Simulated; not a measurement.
# C$_{3}$H$_{3}$F$_{3}$: single-point calculation

System: C$_{3}$H$_{3}$F$_{3}$, SMILES FC1C(F)C1F.
Method: RKS wB97X-V/def2-TZVPP.

The geometry comes from this level: PBE0-D4/def2-TZVP.

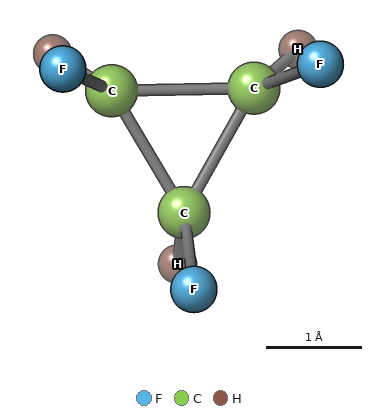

*The structure as given in the input (ball-and-stick view, seen on its broad side).*

Bond lengths as drawn: C–C 1.50 Å, C–F 1.35 Å and C–H 1.08 Å.

Key numbers

- outcome: converged
- total energy: −11309.7064 eV
- SCF solution under orbital rotations: stable
- HOMO: −10.88 eV
- LUMO: 2.35 eV
- hardware: 4 threads of Intel Xeon, 15 GiB of memory available, shared host
- wall time: 4.3 s (CPU time 16 s)
- peak memory: 0.61 GiB

The input
```yaml
crystal:
  periodic: [false, false, false]
  atoms:
    - {symbol: F, position_ang: [-1.302863, -1.371839, -0.175051]}
    - {symbol: C, position_ang: [-0.547520, -0.336392, -0.591544]}
    - {symbol: C, position_ang: [0.829008, -0.218268, 0.001108]}
    - {symbol: F, position_ang: [1.188491, -1.157887, 0.897809]}
    - {symbol: C, position_ang: [-0.253190, 0.738681, 0.417208]}
    - {symbol: F, position_ang: [-0.770015, 0.574022, 1.650879]}
    - {symbol: H, position_ang: [-0.717170, -0.076129, -1.631074]}
    - {symbol: H, position_ang: [1.656945, 0.127384, -0.608976]}
    - {symbol: H, position_ang: [-0.209687, 1.777929, 0.108642]}
basis:
  gaussian: {orbitals: def2-TZVPP}
hamiltonian: {xc: {name: wB97X-V}}
output: {orbitals: {seedname: orbitals}}
```

Launched with:
```bash
dft run in.yaml --threads 4 --pin off --events-out ev --progress --plain --max-ram 10444MiB
```

The program's output
```
Functional definition: wB97X-V
  name "wB97X-V"
  cite "Mardirossian & Head-Gordon, Phys. Chem. Chem. Phys. 16, 9904 (2014) doi:10.1039/C3CP54374A"
  cite "Becke, J. Chem. Phys. 107, 8554 (1997) doi:10.1063/1.475007"
  cite "Vydrov & Van Voorhis, J. Chem. Phys. 133, 244103 (2010) doi:10.1063/1.3521275"
  parameter omega = 0.3/bohr
  parameter cx = 0.167
  parameter cx1 = 0.603
  parameter cx2 = 1.194
  parameter css0 = 0.556
  parameter css1 = -0.257
  parameter cos0 = 1.219
  parameter cos1 = -1.850
  parameter b = 6.0
  parameter c = 0.01
  exchange = spin_sum(e_x_unif_sr(omega)*poly(b97_u_x, 1 - cx, cx1, cx2)) + cx*exact_x_sr(omega) + exact_x_lr(omega)
  correlation = spin_sum(e_c_pw_same_spin*poly(b97_u_same, css0, css1))
      + integral(e_c_pw_opposite_spin*poly(b97_u_opposite, cos0, cos1)) + vv10(b, c)
1185 factors; their error is unknown
261 factors; integrals over basis functions are off by at most 6.9e-6 eV
mean field evaluation 1: about -11307.7972 eV, gradient 3.3e1 eV
mean field evaluation 2: about -11308.8624 eV, gradient 2.7e1 eV
mean field evaluation 4: about -11309.7048 eV, gradient 1.6e0 eV
mean field evaluation 8: about -11309.7064 eV, gradient 9.7e-2 eV
mean field evaluation 16: about -11309.7064 eV, gradient 5.2e-5 eV
mean field -11309.70640861 eV, -415.6240445222 hartree, gradient 5.2e-5 eV, S^2 0.000000; 0 other end points of the search recorded, 0 dependent functions left out
reference -11309.70640712 eV, -415.6240444672 hartree; 24, 24 occupied and 204, 204 virtual orbitals, 1185 factors
Total energy: -11309.70640712 eV, -415.6240444672 hartree
```

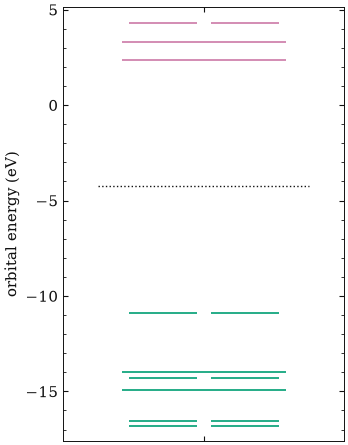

*Orbital energies near the frontier; the dotted line parts filled from empty levels, and levels within 0.02 eV of each other stand side by side.*

Highest filled −10.88 eV, lowest empty 2.35 eV, 13.23 eV apart.
